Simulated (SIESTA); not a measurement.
# Energy of ScAl along an even scaling of the cell

System: ScAl (Pm-3m, 2 atoms in the cell).
Method: Kohn-Sham DFT of a periodic cell, PBE, PseudoDojo 0.4 standard, converted to PSML, no spin polarisation (SIESTA 5.4.2).

The 7 runs differ only in the geometry, by an even scaling of the cell at fixed fractional positions. The structure derives from a Materials Project entry.

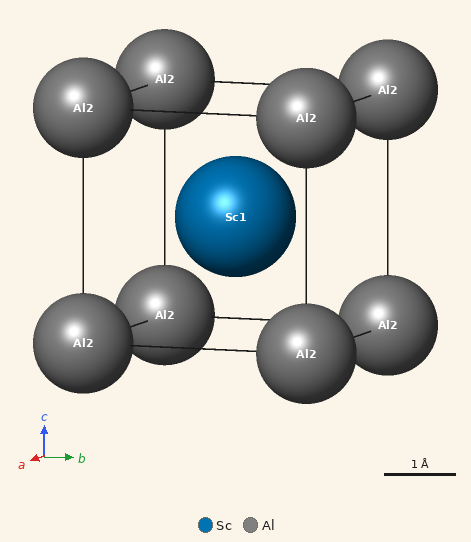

Figure 1. The structure of run 4 (spheres-only view of the cell of the calculation, seen slightly off an axis; atoms are numbered from 1 in the order of the input).

**The input of run 4**
```
SystemName                      ScAl
SystemLabel                     ScAl
NumberOfSpecies                 2
NumberOfAtoms                   2
%block ChemicalSpeciesLabel
  1  21 Sc
  2  13 Al
%endblock ChemicalSpeciesLabel

UseStructFile                   true

%block kgrid.MonkhorstPack
    8   0   0  0.0
    0   8   0  0.0
    0   0   8  0.0
%endblock kgrid.MonkhorstPack
XC.Functional                   GGA
XC.Authors                      PBE
PAO.BasisSize                   DZP
PAO.EnergyShift                 0.002 Ry
Mesh.Cutoff                     800 Ry
OccupationFunction              FD
ElectronicTemperature           0.05 eV
MaxSCFIterations                120
SCF.MustConverge                false
SCF.Mixer.Method                Pulay
SCF.Mixer.Weight                0.25
SCF.Mixer.History               8
SCF.DM.Tolerance                5.0e-05
SCF.H.Tolerance                 1.0e-03 eV
WriteForces                     true
Charge.Mulliken                 end
%block PAO.Basis
  Sc 5
  n=3 0 1
    3.435
  n=4 0 2
    9.500 0.000
  n=3 1 1
    3.937
  n=4 1 1
    9.500
  n=3 2 2
    7.415 0.000
  Al 2
  n=3 0 2
    7.312 0.000
  n=3 1 2 P 1
    9.500 0.000
%endblock PAO.Basis
```

**File ScAl.STRUCT_IN of run 4**
```
   3.3703489700     0.0000000000     0.0000000000
   0.0000000000     3.3703489700     0.0000000000
   0.0000000000     0.0000000000     3.3703489700
2
1  21    0.5000000000     0.5000000000     0.5000000000
2  13    0.0000000000     0.0000000000     0.0000000000
```

Command:
```bash
siesta < ScAl.fdf > ScAl.out 2>&1
```

Run 3 differs from it as follows:
```diff
-   3.3703489700     0.0000000000     0.0000000000
-   0.0000000000     3.3703489700     0.0000000000
-   0.0000000000     0.0000000000     3.3703489700
+   3.3477284967     0.0000000000     0.0000000000
+   0.0000000000     3.3477284967     0.0000000000
+   0.0000000000     0.0000000000     3.3477284967
```

**Results, with one run withheld**

| run | volume per atom (Å³) | free energy per atom, from the lowest run given (meV) | pressure (GPa) |
| --- | --- | --- | --- |
| 1 | 17.994 | 21.41 | 6.02 |
| 2 | 18.377 | 9.58 | 3.91 |
| 3 | 18.759 | ? | ? |
| 4 | 19.142 | 0.00 | 0.28 |
| 5 | 19.525 | 1.26 | −1.31 |
| 6 | 19.908 | 6.17 | −2.75 |
| 7 | 20.291 | 14.31 | −4.01 |

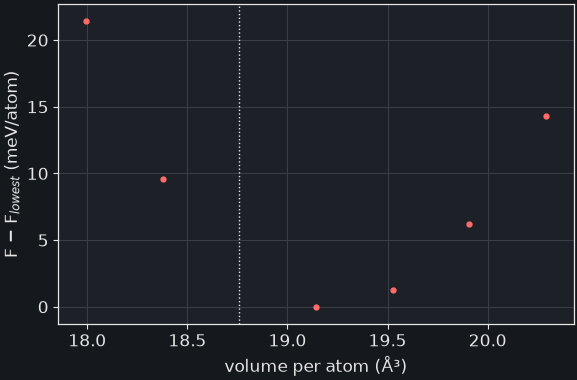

Figure 2. Free energy per atom of the runs given; the dotted line marks run 3.

Estimate the energy of run 3 from the others.

A cubic polynomial in V^(−2/3) (the Birch–Murnaghan form), fitted to the 6 runs given, misses them by at most 0.03 meV per atom. With x = V^(−2/3) − 0.13957 Å⁻², it reads F = −0.066926 + 123.14 x + 5.6525e+05 x² − 1.2204e+05 x³ (meV per atom). At run 3 it gives 2.62 meV per atom, and the run itself gives 2.64. The slope of the fit gives a pressure −dF/dV of 1.99 GPa there, and the run prints 1.96 GPa. The fit has its minimum at 19.201 Å³ per atom, where V d²F/dV² gives 81.5 GPa: the bulk modulus at this level, since symmetry fixes the shape and the positions.

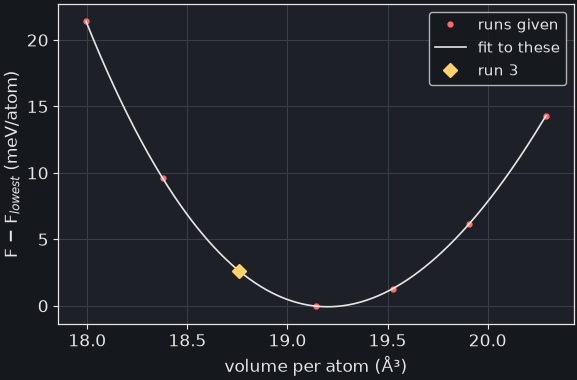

Figure 3. The fit and the withheld run.

**Some lines of the output (run 3)**
```
[...]
outcell: Cell volume (Ang**3)        :     37.5190
stepf: Fermi-Dirac step function
siesta: Etot    =     -1380.423674
siesta: FreeEng =     -1380.432699
        iscf     Eharris(eV)        E_KS(eV)     FreeEng(eV)     dDmax    Ef(eV) dHmax(eV)
siesta: E_KS(eV) =            -1380.6110
siesta: E_KS - E_eggbox =     -1380.6110
siesta: Etot    =     -1380.610963
siesta: FreeEng =     -1380.619466
siesta:         Fermi =      -6.518926
siesta: Cell volume =         37.518951 Ang**3
    Orbital volume contribution        =           3.955272 eV
```

Notes: Points of doubt noted for this run: mulliken charges of long orbitals. With a small basis of atomic orbitals these values can differ much from converged plane-wave results.

Run times: 7 timed runs behind this (PBE single point; inputs of 2 atoms) took 2.1 to 2.7 min of wall time each (median 2.4 min), on one thread of Arm Neoverse V1. The hosts were shared with other jobs, which can slow a run.
